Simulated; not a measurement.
# Ac (Fm-3m, 1 atom in the cell): phonons and vibrational spectra

Wanted: phonon frequencies of Ac (Fm-3m, 1 atom in the cell) and what follows from them.

Program: an electronic-structure code. Level of theory: DFT PBEsol, scalar-relativistic, plane waves, norm-conserving pseudopotentials (PseudoDojo family; the program's own files past Rn). Results are calculated unless marked as measured.

**1. The structure**

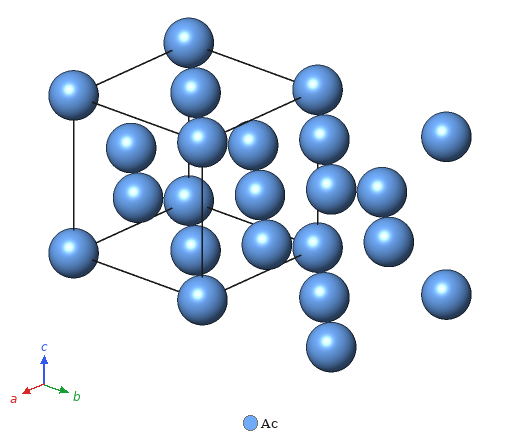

The cell as given, from a free direction (actinium blue). 1×2×1 cells are drawn. This picture shows the conventional cell, with its axes. Some periodic images of atoms are drawn too.

**2. Bringing the structure to rest**

The volume is held at the value of the starting cell, and symmetry leaves nothing else free, so this is a single point.

The input, input.yaml:

```yaml
crystal:
  lattice:
    - [0.0, 2.6555, 2.6555]
    - [2.6555, 0.0, 2.6555]
    - [2.6555, 2.6555, 0.0]
  atoms:
    - { symbol: Ac, position: [0.0, 0.0, 0.0] }
kpoints:
  mp_grid: { grid: [14, 14, 14] }
hamiltonian:
  xc: pbesol
  pseudopotentials: { kind: nc, accuracy: standard }
scf:
  occupations: { method: gaussian, width: 0.1 }
output:
  forces: true
  stress: true
  eigenvalues: true
```

On the command line:

```bash
$ dft run input.yaml --threads 16 --pin off --max-ram 61440MiB --backend cuda --events-out ev --progress --plain --runs-dir out
```

Numbers of over 12 decimals in the logs are rounded to 6 here.

The log of the run:

```text
Engine: dft, aarch64-unknown-linux-gnu
Pseudopotentials: kind: nc
Pseudopotential: Ac, nc, valence charge 29, recommended cutoff 1530 eV (normal), Ac.nc.paw
Functional definition: PBEsol
  exchange = pbesol_x
  correlation = pbesol_c
device memory: the entry about to start is reckoned to put 6.9 GiB on a device that reports 182.5 GiB free
GPU FFT provider: cuFFT
GPU libraries: cuBLAS 13.8.1, cuFFT 12.4.0, cuSOLVER 12.3.2
GPU matrix products: emulated (plane waves: as basis.precision tells), large ones in fixed point in workspaces of 1.00 GiB
Crystal: 1 atoms, lattice volume = 37.451 Å³
Basis set: ecut = 1530 eV, 5029 PW (Γ), exchange–correlation on 96×96×96 points (8 copies of the dense FFT grid, shifted against one another)
Bands: 19, of which v1, the nominal top of the filled ones, is band 15 counted from 1 (14 counted from 0)
Symmetry: 48 space group operations
Space group: Fm-3m (ITA 225), of the structure as read, at distance tolerance 3.3e-5 Å
k-points: 104 of 2744
Non-local potential: Ac, projectors of the file, l = 0: 3, l = 1: 3, l = 2: 2, l = 3: 2
Initial density: superposition of atomic densities (chi_scale 0.1, normalization cell)
Initial wavefunctions: pseudopotential atomic-orbital guess
GPU buffer pool allocated for 110592 grid points (all kernels)
GPU transforms: local potential and band sums: pruned to the plane-wave sphere, on 48×48×48
Functional: x = pbesol(κ = 0.804, μ = 0.123457), c = pbesol(β = 0.046)
SCF iter   1: F=—  HF=-10859.203261 eV  |F-HF|=—  |Δ(HF+E_count)|=         —  Δρ=1.35e-2  dr2=8.99e-2  ethr=3.10e-3  ⟨swp⟩=14.0  Hψ=18105  notcnv=0
preconditioner: auto → Kerker (q_TF=auto, 2.614 Å⁻¹)  [metal: Δε(μ)=0.004 eV  Ē_g=13.090 eV  σ=0.100 eV  W_gap=0.02  n_scr=14 (ndim 8)  ℏωp=18.2 eV  f_vac=0.000  D(μ)=2.34/eV (n_scr^D=26)]
SCF iter   2: F=—  HF=-10859.186512 eV  |F-HF|=—  |Δ(HF+E_count)|=   1.67e-2  Δρ=7.83e-3  dr2=3.53e-2  ethr=3.10e-4  ⟨swp⟩=3.5  Hψ=3774  notcnv=0
SCF iter   3: F=—  HF=-10859.170614 eV  |F-HF|=—  |Δ(HF+E_count)|=   1.59e-2  Δρ=1.51e-3  dr2=1.02e-3  ethr=1.22e-4  ⟨swp⟩=3.1  Hψ=3284  notcnv=0
SCF iter   4: F=—  HF=-10859.170555 eV  |F-HF|=—  |Δ(HF+E_count)|=   5.93e-5  Δρ=4.80e-4  dr2=7.17e-5  ethr=3.51e-6  ⟨swp⟩=3.0  Hψ=3440  notcnv=0
SCF iter   5: F=—  HF=-10859.171015 eV  |F-HF|=—  |Δ(HF+E_count)|=   4.60e-4  Δρ=9.79e-5  dr2=7.92e-7  ethr=2.47e-7  ⟨swp⟩=2.2  Hψ=3098  notcnv=0
SCF iter   6: F=—  HF=-10859.171015 eV  |F-HF|=—  |Δ(HF+E_count)|=   1.15e-7  Δρ=1.79e-5  dr2=1.01e-7  ethr=3.45e-10  ⟨swp⟩=13.6  Hψ=16513  notcnv=0
SCF iter   7: F=-10859.171015 eV  HF=-10859.171015 eV  |F-HF|=1.09e-9  |Δ(HF+E_count)|=   2.45e-8  Δρ=3.96e-6  dr2=5.26e-9  ethr=3.45e-10  ⟨swp⟩=5.9  Hψ=7677  notcnv=0
SCF 1 converged in 7 iterations: F = -10859.171015 eV  dr2 = 5.26e-9
SCF converged after 7 iterations
Free energy (F): -10859.171015 eV
Harris-Foulkes:  -10859.171015 eV  (|F-HF|=1.09e-9)
Internal energy: -10859.159138 eV  (E = F + TS)
E sigma→0 (E₀):  -10859.165077 eV
Entropy (-TS):   -0.011877 eV (-11.877 meV/atom)
Fermi energy:    16.563083 eV
--- Per-component energies (eV) ---
  E_band       = -1957.672821
  E_kinetic    = 2952.346099
  E_local      = -10622.652557  (includes V_loc(G=0)·N_el)
  E_nonlocal   = 58.371107
  E_hartree    = 3300.620380
  E_xc         = -1320.660334
  E_vxc        = -946.981251  (∫ρ·V_xc dr)
  E_ewald      = -5227.183833
  E_smearing   = -0.011877  (= −TS)
  E_closure    = 0.000000  (closes the sum)
  Σ components = -10859.171015   (vs F -10859.171015, Δ=0.00e0)
--- Forces (eV/Å), atoms counted from 1 ---
  atom   1  Ac     0.00000000     0.00000000    -0.00000000
  max |Σ_I F_I| component: 1.62e-26 eV/Å
--- Stress (GPa, compression-positive) ---
        3.786878       0.000000      -0.000000
       -0.000000       3.786878       0.000000
       -0.000000      -0.000000       3.786878
  P = ⅓ Tr σ = 3.7869 GPa (37.869 kbar)
--- Band table (eV; the first three rows and the last of 104) ---
  k-point 0: bands = [... 11 lower, 2.4793, 2.4793, 12.2389, 18.2320, 18.2320, 18.2320, 18.9743, 20.6804]
  k-point 1: bands = [... 11 lower, 2.4647, 2.4647, 12.4532, 17.7845, 18.2911, 18.2911, 19.5023, 20.4173]
  k-point 2: bands = [... 11 lower, 2.4242, 2.4242, 13.0094, 17.2906, 18.4213, 18.4213, 19.9949, 20.0618]
  k-point 103: bands = [... 11 lower, 1.1604, 1.6257, 15.5032, 16.6570, 17.8623, 18.4299, 21.1870, 21.2242]
```

Elapsed: 3.8 s, on 1 × NVIDIA GB200 with 16 threads of Arm Neoverse V2, shared host; peak memory 0.98 GiB; 3.2 s of CPU time.

Numbers from this step:

| Quantity | Value |
| --- | --- |
| pressure | 3.787 GPa |
| volume per atom | 37.45 Å³ |
| gap on the k-mesh | 0 eV |

The run ends at a pressure of 3.79 GPa.

**3. Relaxing to small forces for the phonons**

Symmetry and the fixed volume leave nothing to relax, so a single point is run, using the mesh and the filling of the phonon run that follows.

input.yaml, the sections that differ from step 2:

```yaml
kpoints:
  mp_grid: { grid: [16, 16, 16] }
scf:
  occupations: { method: methfessel_paxton, width: 0.2 }
# crystal, hamiltonian, output: as in step 2
```

The log of the run:

```text
[...]
GPU FFT provider: cuFFT
GPU libraries: cuBLAS 13.8.1, cuFFT 12.4.0, cuSOLVER 12.3.2
[...]
Crystal: 1 atoms, lattice volume = 37.451 Å³
Basis set: ecut = 1530 eV, 5029 PW (Γ), exchange–correlation on 96×96×96 points (8 copies of the dense FFT grid, shifted against one another)
[...]
--- Band table (eV; the first three rows and the last of 145) ---
  k-point 0: bands = [... 11 lower, 2.4811, 2.4811, 12.2389, 18.2340, 18.2340, 18.2340, 18.9774, 20.6810]
  k-point 1: bands = [... 11 lower, 2.4699, 2.4699, 12.4043, 17.8598, 18.2799, 18.2799, 19.4151, 20.4660]
  k-point 2: bands = [... 11 lower, 2.4382, 2.4382, 12.8493, 17.3940, 18.3907, 18.3907, 19.9480, 20.1380]
  k-point 144: bands = [... 11 lower, 1.0244, 1.6241, 15.6428, 17.2419, 17.2419, 18.2382, 21.2141, 21.2141]
[key lines of the parts left out:]
SCF converged after 6 iterations
Free energy (F): -10859.171357 eV
Fermi energy:    16.552949 eV
P = ⅓ Tr σ = 3.7947 GPa (37.947 kbar)
```

Wall time 1.7 s (1 × NVIDIA GB200 with 16 threads); peak memory 0.97 GiB.

Numbers from this step:

```
pressure : 3.795 GPa
```

The forces vanish by symmetry. The volume is held at 37.45 Å³/atom, so a pressure of 3.79 GPa remains at this level.

**4. The dispersion**

Stability and thermal properties need the whole zone. Linear response on a 4×4×4 q mesh gives force constants as far as a supercell of that size would.

input.yaml, the sections that differ from step 3:

```yaml
output:
  eigenvalues: true
phonons:
  method: dfpt
  qmesh: [4, 4, 4]
  temperatures: { t_max: 400, t_step: 50 }
  qpath:
    path:
      - [[0.0, 0.0, 0.0], [0.5, 0.0, 0.5], [0.5, 0.25, 0.75], [0.375, 0.375, 0.75], [0.0, 0.0, 0.0], [0.5, 0.5, 0.5], [0.625, 0.25, 0.625], [0.5, 0.25, 0.75], [0.5, 0.5, 0.5], [0.375, 0.375, 0.75]]
      - [[0.625, 0.25, 0.625], [0.5, 0.0, 0.5]]
    npoints: 10
# crystal, kpoints, hamiltonian, scf: as in step 3
```

The log of the run:

```text
[...]
GPU FFT provider: cuFFT
GPU libraries: cuBLAS 13.8.1, cuFFT 12.4.0, cuSOLVER 12.3.2
[...]
Crystal: 1 atoms, lattice volume = 37.451 Å³
Basis set: ecut = 1530 eV, 5029 PW (Γ), exchange–correlation on 96×96×96 points (8 copies of the dense FFT grid, shifted against one another)
Bands: 19, of which v1, the nominal top of the filled ones, is band 15 counted from 1 (14 counted from 0)
[... 1 set-up line as in the run before ...]
k-points: 145 of 4096
[...]
GPU buffer pool allocated for 110592 grid points (all kernels)
[...]
SCF iter   1: F=—  HF=-10859.203588 eV  |F-HF|=—  |Δ(HF+E_count)|=         —  Δρ=1.36e-2  dr2=9.04e-2  ethr=3.10e-3  ⟨swp⟩=13.2  Hψ=24013  notcnv=0
[...]
SCF iter   9: F=-10859.171357 eV  HF=-10859.171357 eV  |F-HF|=5.46e-12  |Δ(HF+E_count)|=  2.73e-11  S|Δr|=    0.00e0  Δρ=1.72e-7  dr2=8.87e-12  ethr=1.00e-12  ⟨swp⟩=15.3  Hψ=25795  notcnv=0
SCF 1 converged in 9 iterations: F = -10859.171357 eV  dr2 = 8.87e-12
[...]
NSCF: frozen V_eff on 145 k-points, pencils in batches of 32, up to order 76
[...]
NSCF: frozen V_eff on 145 k-points
[...]
DFPT response loops at q = (0, 0, 0) (fractional): preconditioner auto → Kerker (q_TF=auto, 2.614 Å⁻¹) (partly filled bands, converged f_vac=0.000); β = 1.00, the filter's whole step (`scf.mixing.beta` (0.50) is not read by the response loops under this deck's `scf.mixing.preconditioner`; to damp them name `kerker` or `kerker_dos`, under which they read `scf.mixing.beta`, and type it under 1.00, their step now; both keys bind the ground state too); Anderson in place of MSR1; while a model of the screening serves, it and β = 1 on shorter waves in the place of filter and β
[...]
SCF converged after 9 iterations
[...]
Free energy (F): -10859.171357 eV
[...]
Internal energy: -10859.169732 eV  (E = F + TS)
E sigma→0 (E₀):  -10859.170951 eV
Entropy (-TS):   -0.001625 eV (-1.625 meV/atom)
Fermi energy:    16.552931 eV
[...]
--- Band table (eV; the first three rows and the last of 145) ---
  k-point 0: bands = [... 11 lower, 2.4810, 2.4810, 12.2389, 18.2339, 18.2339, 18.2339, 18.9773, 20.6809]
  k-point 1: bands = [... 11 lower, 2.4698, 2.4698, 12.4043, 17.8597, 18.2798, 18.2798, 19.4150, 20.4660]
  k-point 2: bands = [... 11 lower, 2.4381, 2.4381, 12.8493, 17.3940, 18.3907, 18.3907, 19.9479, 20.1379]
  k-point 144: bands = [... 11 lower, 1.0243, 1.6240, 15.6428, 17.2419, 17.2419, 18.2382, 21.2139, 21.2139]
--- Phonons (Γ-DFPT): 1 representative perturbation + reference (Σ response iterations 1) ---
  ASR residual: 6.982e-4 → 0.000e0 eV/Å²; symmetrization residual: 3.253e-19 eV/Å²
  ASR residual per site (eV/Å²): 6.98e-4
  Γ frequencies (cm⁻¹): 0.00 0.00 0.00
--- Phonons (arbitrary-q DFPT): 8 irreducible q on the 4×4×4 mesh ---
  q = [0.0000, 0.0000, 0.0000] (star 1, of the zone-centre solve; hermiticity 4.44e-21, symmetrization 4.66e-16): 0.00 0.00 0.00
  q = [0.0000, 0.0000, 0.2500] (star 8, 1 solved perturbation in 1616 linear systems a pass and spin channel, the states on 816 of 4096 k-point pairs; hermiticity 1.29e-12, symmetrization 1.65e-11): 32.10 32.10 65.55
[...]
q = [0.0000, 0.2500, 0.2500] (star 6, 2 solved perturbations in 1296 linear systems a pass and spin channel, the states on 648 of 4096 k-point pairs; hermiticity 2.36e-12, symmetrization 4.17e-12): 50.43 50.43 56.02
[...]
sum rule: each row above includes the acoustic sum rule's correction from the zone centre's row sums; it moved no ω² by more than (0.91 cm⁻¹)²
  mesh force constants: q→R imaginary residual 0.00e0; ASR residual 6.982e-4 → 0.000e0 eV/Å²; symmetrization residual 2.665e-15 eV/Å²
  interpolated dispersion: 102 rows × 3 modes
  density of states and harmonic sums: on the 20×20×20 q-mesh, interpolated from the force constants of a 4×4×4 supercell (no non-analytic term)
  largest difference from the sums on the solved wave vectors: F 3.58e-3 eV, S 1.30e-5 and C_V 4.01e-6 eV/K
  zero-point energy: 0.010292 eV/cell   skipped modes (ω ≤ 0): 3   left out of the sums: 1.25e-4 of the cell's modes: C_V's classical limit lies that fraction below 3 k_B per atom; for a crystal, a wire or a layer, F and S can be off by more, and a phonons.interpolated_qmesh denser along its periods is the remedy for the sampling
```

Elapsed: 21 s, on 1 × NVIDIA GB200 with 16 threads; peak memory 4.4 GiB.

Numbers from this step:

```yaml
sum_rule_residual_before_enforcement: 6.98e-4 eV/Å²
lowest_frequency_on_the_path: 0 cm⁻¹
highest_frequency_on_the_path_or_at_a_solved_wavevector: 97.7 cm⁻¹
mean_frequency: 55.3 cm⁻¹
debye_temperature_second_moment: 106 K
logarithmic_mean_frequency: 53.1 cm⁻¹
lowest_mode_on_the_q_mesh_acoustic_modes_at_gamma_apart: 23.16 cm⁻¹
zero_point_energy_per_atom: 10.29 meV
heat_capacity_at_300_k: 24.78 J/(mol atoms K)
vibrational_entropy_at_300_k: 59.12 J/(mol atoms K)
```

Frequencies (cm⁻¹) solved at each irreducible wavevector; negative means imaginary. Frequencies by wavevector, by row:

```
q in reciprocal lattice units  star  mode 1  mode 2  mode 3
                        0 0 0     1       0       0       0
                     0 0 0.25     8    32.1    32.1    65.5
                     0 0 -0.5     4    23.2    23.2    82.5
                  0 0.25 0.25     6    50.4    50.4      56
                  0 0.25 -0.5    24    45.6    58.5    71.3
                 0 0.25 -0.25    12    42.1    62.5    68.2
                  0 -0.5 -0.5     3    61.8    61.8    97.7
              0.25 -0.5 -0.25     6    60.9    61.9    61.9
```

Interpolated from a 4×4×4 q mesh. Phonon branches along the path, in cm⁻¹:

```
    point  branch 1  branch 2  branch 3
        Γ         0         0         0
        X        62        62        98
        W        61        62        62
        K        49        63        76
        Γ         0         0         0
        L        23        23        82
        U        49        63        76
        W        61        62        62
        L        23        23        82
        K        49        63        76
jump to U        49        63        76
        X        62        62        98
```

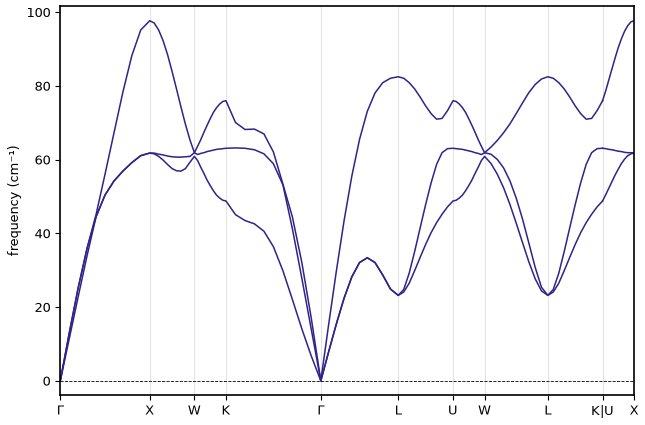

Phonon branches along the path.

Tetrahedra on a 20×20×20 mesh, mean over bins of 1 cm-1. Interpolated from a 4×4×4 q mesh. The phonon density of states by wavenumber; read off at these points:

```
wavenumber (cm⁻¹)  phonon density of states (1/cm⁻¹/cell)
              5.0                                  1.2e-4
             10.0                                  8.6e-4
             15.0                                 0.00192
             20.0                                 0.00338
             25.0                                 0.00871
             30.0                                  0.0209
             35.0                                  0.0379
             40.0                                  0.0487
             45.0                                  0.0596
             50.0                                  0.0631
             55.0                                  0.0720
             60.0                                   0.105
             61.5                                   0.121
             65.0                                  0.0303
             70.0                                  0.0716
             71.5                                  0.0751
             75.0                                  0.0409
             80.0                                  0.0216
             85.0                                 0.00571
             90.0                                 0.00372
             95.0                                 0.00180
```

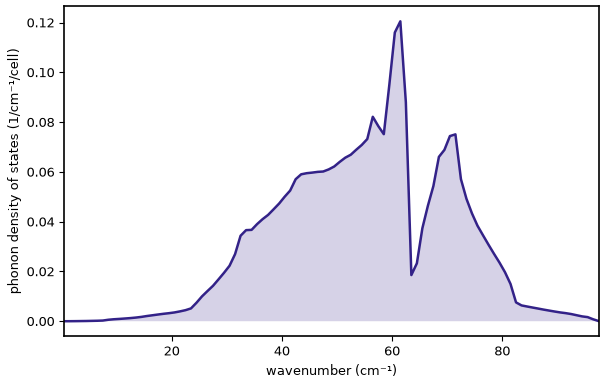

Phonon density of states against wavenumber.

Second derivatives of the energy by pair, one row for each kind of neighbour of each atom listed. Each entry sums the pair over the periodic images of the supercell that the q mesh stands for, and in a polar crystal it holds the long-range dipole part too. Force constants by pair, by row:

```
atom  neighbour  distance (Å)  third of the trace (eV/Å²)  along the pair's line (eV/Å²)
 Ac1     itself             0                       2.738                              –
 Ac1         Ac         3.755                     -0.1758                        -0.6104
 Ac1         Ac         5.311                      0.0781                         0.1877
 Ac1         Ac         6.505                     -0.0473                         0.0118
```

Harmonic thermodynamic functions per atom, from the density of states. Interpolated from a 4×4×4 q mesh. Thermodynamic functions, by row:

```
T (K)  F_vib (meV/atom)  S (J/mol-atom/K)  C_V (J/mol-atom/K)
    0             10.29                 0                   0
   50              6.91             16.96               20.12
  100             -6.22             32.33               23.59
  200            -49.36             49.11               24.59
  300            -105.8             59.12               24.78
  400            -170.9             66.26               24.85
```

Harmonic mean-square displacement, third of the trace. Interpolated from a 4×4×4 q mesh. Mean square displacements, by row:

```
T (K)  Ac1 U_eq (Å²)
    0        0.00147
  100        0.00485
  300        0.01407
  600        0.02805
```

Symmetry leaves 8 wavevectors to solve. The lowest mode among them, the acoustic zeros apart, lies at q = (0, 0, -0.5) and is real, 23.2 cm⁻¹.

**5. Summary of results**

```yaml
space_group_within_0p01_a: Fm-3m
volume_per_atom: 37.5 Å³
electronic_character: no gap on this mesh
lowest_mode_on_the_q_mesh_acoustic_modes_at_gamma_apart: 23.2 cm⁻¹
highest_frequency_on_the_path_or_at_a_solved_wavevector: 97.7 cm⁻¹
zero_point_energy_per_atom: 10.3 meV
heat_capacity_at_300_k: 24.8 J/(mol atoms K)
vibrational_entropy_at_300_k: 59.1 J/(mol atoms K)
debye_temperature_second_moment: 106 K
imaginary_modes_on_the_4x4x4_q_mesh: none
```

What this shows: The structure is a minimum as far as tested: no mode is imaginary at the 8 irreducible wavevectors of the 4×4×4 mesh, and the softest away from the acoustic zeros lies at 23 cm⁻¹. The volume was held at that of the database entry and not relaxed, so the modes belong to a cell under 3.79 GPa at this level. With no gap, or one that is small against the smearing, the frequencies hang on the k mesh and the smearing, most of all near Kohn anomalies. Spin-orbit coupling is left out, which can matter for the heavy elements here. These are harmonic frequencies at zero temperature: anharmonic shifts, linewidths and thermal expansion are left out.

[Logs are printed without paths, hosts, clocks, repeated set-up lines and the standing remarks that a program may print on its own settings, such as how far it seeks lower states.]

[Hosts, paths, dates, database ids (printed as entryN), source tags and the programs' standing remarks are cut or masked in the printed files.]
